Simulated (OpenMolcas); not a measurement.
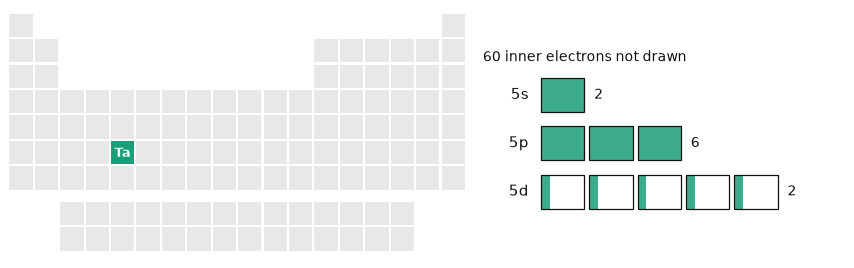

Left, the place of tantalum in the periodic table; right, the outer shells of the leading configuration of the lowest level: a box for each of the 2l + 1 orbitals, shaded by the share of the shell that is filled, with the electron count at the right.

# Multiconfigurational calculation, with input and output: Ta³⁺

Ta³⁺. Computed at this level: state-averaged SS-CASPT2, IPEA shift 0.4, real shift 0.05 hartree, closed shells 4f 5s 5p correlated, active space 2 electrons in the shell 5d, basis ANO-R3, X2C scalar Hamiltonian, spin-orbit coupling by RASSI with atomic mean-field integrals (OpenMolcas).

## Input file
```
&GATEWAY
Coord
1

Ta 0.0 0.0 0.0
Basis=ANO-R3
Group=XYZ
NoMove
AngMom=0.0 0.0 0.0
AMFI
&SEWARD
&RASSCF
FileOrb=start.orb
Symmetry=1
Spin=3
nActEl=2 0 0
Inactive=15 19
Ras2=5 0
CIRoot=10 10 1
SDav=10
CIMx=300
Iter=120 100
PrWF=0.3
OrbListing=Nothing
MaxOrb=0
Atom
>>> COPY $Project.JobIph JOB001
&RASSCF
FileOrb=start.orb
Symmetry=1
Spin=1
nActEl=2 0 0
Inactive=15 19
Ras2=5 0
CIRoot=15 15 1
SDav=15
CIMx=300
Iter=120 100
PrWF=0.3
OrbListing=Nothing
MaxOrb=0
Atom
CIOnly
>>> COPY $Project.JobIph JOB002
&RASSI
NrOfJobIphs=2 10 15
1 2 3 4 5 6 7 8 9 10
1 2 3 4 5 6 7 8 9 10 11 12 13 14 15
IphNames
JOB001
JOB002
EJob
SpinOrbit
DIPRint=1.0
SOCoupling=1000.0
Subsets=2
MEES
Property=10
'ANGMOM' 1 'ANGMOM' 2 'ANGMOM' 3 'MLTPL  1' 1 'MLTPL  1' 2 'MLTPL  1' 3
'AMFI' 1 'AMFI' 2 'AMFI' 3 'MLTPL  2' 6
SOProperty=3
'ANGMOM' 1 'ANGMOM' 2 'ANGMOM' 3
>>> COPY JOB001 $Project.JobIph
&CASPT2
Multistate=10 1 2 3 4 5 6 7 8 9 10
Frozen=14 9
IPEA=0.4
Shift=0.05
MaxIter=60
WThr=0.0 0.3 0.05
PrWF=0.5
NoMix
>>> COPY JOB002 $Project.JobIph
&CASPT2
Multistate=15 1 2 3 4 5 6 7 8 9 10 11 12 13 14 15
Frozen=14 9
IPEA=0.4
Shift=0.05
MaxIter=60
WThr=0.0 0.3 0.05
PrWF=0.5
NoMix
```

The file start.orb holds starting orbitals from an earlier step. A driver script formed the levels outside the program, from RASSI's spin-orbit matrix and the CASPT2 energies (for multi-state variants, the effective Hamiltonian), averaged over the components of each term or state. The log and the time are those of the CASPT2 step.

Launched with:
```bash
OMP_NUM_THREADS=1 MOLCAS_MEM=2252 MOLCAS_PROJECT=a pymolcas a.inp > a.log  # once for each step of the input, in one work folder
```

## Log (extracts)
```
--- CASPT2 ---
Orbital specifications:
      -----------------------

      Symmetry species                           1   2
                                                ag  au
      Frozen orbitals                           14   9
      Inactive orbitals                          1  10
      Active orbitals                            5   0
      Secondary orbitals                        46  52
      Deleted orbitals                           0   0
      Number of basis functions                 66  71
Type of calculation                        MS-CASPT2
      Fock operator                              state-specific
      IPEA shift                                 0.40
      Real shift                                 0.05
      Imaginary shift                            0.00
      The input orbitals will be transformed to quasi-canonical
Reference energy:      -15598.5979173748
      E2 (Non-variational):      -0.9844313769
      Shift correction:          -0.0050621968
      E2 (Variational):          -0.9894935737
      Total energy:          -15599.5874109485
      Residual norm:              0.0000009339
      Reference weight:           0.90806
      Contributions to the CASPT2 correlation energy
      Active & Virtual Only:         -0.0044903923
      One Inactive Excited:          -0.1191287237
      Two Inactive Excited:          -0.8608122608
Reference energy:      -15598.5979173748
      E2 (Non-variational):      -0.9846065894
      Shift correction:          -0.0050670551
      E2 (Variational):          -0.9896736445
      Total energy:          -15599.5875910193
      Residual norm:              0.0000000516
      Reference weight:           0.90798
      Contributions to the CASPT2 correlation energy
      Active & Virtual Only:         -0.0045305257
      One Inactive Excited:          -0.1192247036
      Two Inactive Excited:          -0.8608513600
::    CASPT2 Root  1     Total energy: -15599.58741095
::    CASPT2 Root  2     Total energy: -15599.58759102
::    CASPT2 Root  3     Total energy: -15599.58728863
::    CASPT2 Root  4     Total energy: -15599.58708770
::    CASPT2 Root  5     Total energy: -15599.58761276
::    CASPT2 Root  6     Total energy: -15599.58807238
::    CASPT2 Root  7     Total energy: -15599.58777361
::    CASPT2 Root  8     Total energy: -15599.54375185
::    CASPT2 Root  9     Total energy: -15599.54375185
::    CASPT2 Root 10     Total energy: -15599.54375185
::    MS-CASPT2 Root  1     Total energy: -15599.58921850
::    MS-CASPT2 Root  2     Total energy: -15599.58819917
::    MS-CASPT2 Root  3     Total energy: -15599.58783347
::    MS-CASPT2 Root  4     Total energy: -15599.58749278
::    MS-CASPT2 Root  5     Total energy: -15599.58699918
::    MS-CASPT2 Root  6     Total energy: -15599.58678264
::    MS-CASPT2 Root  7     Total energy: -15599.58641827
::    MS-CASPT2 Root  8     Total energy: -15599.54373612
::    MS-CASPT2 Root  9     Total energy: -15599.54372546
::    MS-CASPT2 Root 10     Total energy: -15599.54368703
--- CASPT2 ---
Orbital specifications:
      -----------------------

      Symmetry species                           1   2
                                                ag  au
      Frozen orbitals                           14   9
      Inactive orbitals                          1  10
      Active orbitals                            5   0
      Secondary orbitals                        46  52
      Deleted orbitals                           0   0
      Number of basis functions                 66  71
Type of calculation                        MS-CASPT2
      Fock operator                              state-specific
      IPEA shift                                 0.40
      Real shift                                 0.05
      Imaginary shift                            0.00
      The input orbitals will be transformed to quasi-canonical
Reference energy:      -15598.5541345235
      E2 (Non-variational):      -1.0023365136
      Shift correction:          -0.0070531946
      E2 (Variational):          -1.0093897082
      Total energy:          -15599.5635242316
      Residual norm:              0.0000003427
      Reference weight:           0.87637
      Contributions to the CASPT2 correlation energy
      Active & Virtual Only:         -0.0212008474
      One Inactive Excited:          -0.1169333758
      Two Inactive Excited:          -0.8642022905
Reference energy:      -15598.5541345235
      E2 (Non-variational):      -1.0023630834
      Shift correction:          -0.0070542595
      E2 (Variational):          -1.0094173429
      Total energy:          -15599.5635518663
      Residual norm:              0.0000003457
      Reference weight:           0.87636
      Contributions to the CASPT2 correlation energy
      Active & Virtual Only:         -0.0212014390
      One Inactive Excited:          -0.1169680547
      Two Inactive Excited:          -0.8641935897
::    CASPT2 Root  1     Total energy: -15599.56352423
::    CASPT2 Root  2     Total energy: -15599.56355187
::    CASPT2 Root  3     Total energy: -15599.56351249
::    CASPT2 Root  4     Total energy: -15599.56351849
::    CASPT2 Root  5     Total energy: -15599.56346390
::    CASPT2 Root  6     Total energy: -15599.53259574
::    CASPT2 Root  7     Total energy: -15599.53232667
::    CASPT2 Root  8     Total energy: -15599.53214320
::    CASPT2 Root  9     Total energy: -15599.53263495
::    CASPT2 Root 10     Total energy: -15599.53151943
::    CASPT2 Root 11     Total energy: -15599.53181859
::    CASPT2 Root 12     Total energy: -15599.53299660
::    CASPT2 Root 13     Total energy: -15599.53194730
::    CASPT2 Root 14     Total energy: -15599.53306707
::    CASPT2 Root 15     Total energy: -15599.45679754
::    MS-CASPT2 Root  1     Total energy: -15599.56365807
::    MS-CASPT2 Root  2     Total energy: -15599.56356192
::    MS-CASPT2 Root  3     Total energy: -15599.56353883
::    MS-CASPT2 Root  4     Total energy: -15599.56352333
::    MS-CASPT2 Root  5     Total energy: -15599.56349096
::    MS-CASPT2 Root  6     Total energy: -15599.53400194
::    MS-CASPT2 Root  7     Total energy: -15599.53318855
::    MS-CASPT2 Root  8     Total energy: -15599.53310528
::    MS-CASPT2 Root  9     Total energy: -15599.53277614
::    MS-CASPT2 Root 10     Total energy: -15599.53240942
::    MS-CASPT2 Root 11     Total energy: -15599.53172116
::    MS-CASPT2 Root 12     Total energy: -15599.53156012
::    MS-CASPT2 Root 13     Total energy: -15599.53130175
::    MS-CASPT2 Root 14     Total energy: -15599.53079650
::    MS-CASPT2 Root 15     Total energy: -15599.45678410
```

## Spin-orbit levels, grouped by J and assigned

| Configuration | Level | E (cm⁻¹) | LS purity (%) | Landé g |
| --- | --- | --- | --- | --- |
| 5d² | ³F₂ | 0 | 89 | 0.706 |
| 5d² | ³F₃ | 4,888 | 100 | 1.084 |
| 5d² | ³F₄ | 9,052 | 94 | 1.235 |
| 5d² | ¹D₂ | 10,820 | 68 | 1.076 |
| 5d² | ³P₀ | 11,800 | 94 | – |
| 5d² | ³P₁ | 14,500 | 100 | 1.501 |
| 5d² | ³P₂ | 18,730 | 77 | 1.385 |
| 5d² | ¹G₄ | 18,830 | 94 | 1.016 |
| 5d² | ¹S₀ | 36,280 | 94 | – |

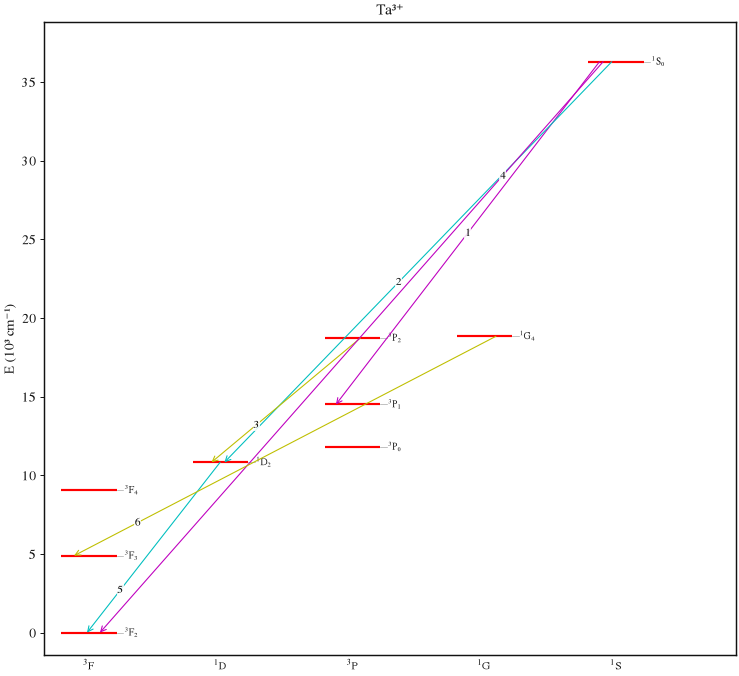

Levels of Ta³⁺ (tantalum, Z = 73) with 6 numbered transitions. Rates are at computed energies.

| No. | Upper | Lower | Type | λ (vacuum) | A (s⁻¹) |
| --- | --- | --- | --- | --- | --- |
| 1 | 5d² ¹S₀ | 5d² ³P₁ | M1 | 459 nm | 34 |
| 2 | 5d² ¹S₀ | 5d² ¹D₂ | E2 | 393 nm | 13 |
| 3 | 5d² ³P₂ | 5d² ¹D₂ | M1 | 1260 nm | 3.8 |
| 4 | 5d² ¹S₀ | 5d² ³F₂ | E2 | 276 nm | 3.2 |
| 5 | 5d² ¹D₂ | 5d² ³F₂ | M1 | 924 nm | 2.8 |
| 6 | 5d² ¹G₄ | 5d² ³F₃ | M1 | 717 nm | 3.5 |

Line 1 has the largest rate; it falls in the visible region.

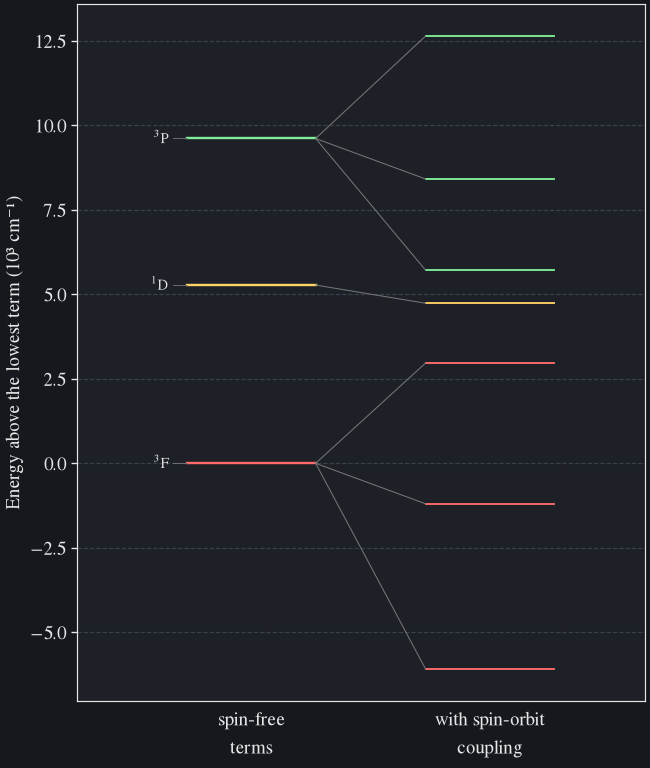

Terms of Ta³⁺ (tantalum, Z = 73) without and with spin-orbit coupling; the J values are left off. ³F (at 0) splits over 9,050 cm⁻¹ into J = 2, 3, 4 from the bottom up (normal); ¹D (at 5,270 cm⁻¹) gives the one level J = 2; ³P (at 9,610 cm⁻¹) splits over 6,930 cm⁻¹ into J = 0, 1, 2 from the bottom up (normal). The ground level lies 6,090 cm⁻¹ below the lowest term.

## Summary

- outcome: converged; degenerate states are split by up to 340 cm⁻¹
- lowest level: 5d² ³F₂
- first excited level: 5d² ³F₃, 4,888 cm⁻¹
- energy of the lowest spin-free term: −15599.58755 hartree
- energy of the lowest spin-orbit level: −15599.61528 hartree
- CASPT2 correlation energy: −0.9896 hartree
- largest spread among components of a term: 339.7 cm⁻¹
- lowest reference weight: 0.876
- hardware: 1 thread of AMD EPYC (Zen 5), 16 GiB of memory available, shared host
- wall time: 17 s
- peak memory: 0.63 GiB

## Remarks

The components of ¹G, which symmetry makes degenerate, are split by 340 cm⁻¹ in CASPT2, and those of 1 more by over 50 cm⁻¹. This is an artefact; the levels of such states rest on averages and are uncertain by about as much. The run is of multi-state type; this report uses its single-state energies. Limits: only configurations of the active space are included; some levels are strong mixtures of terms (leading term under 70 %).
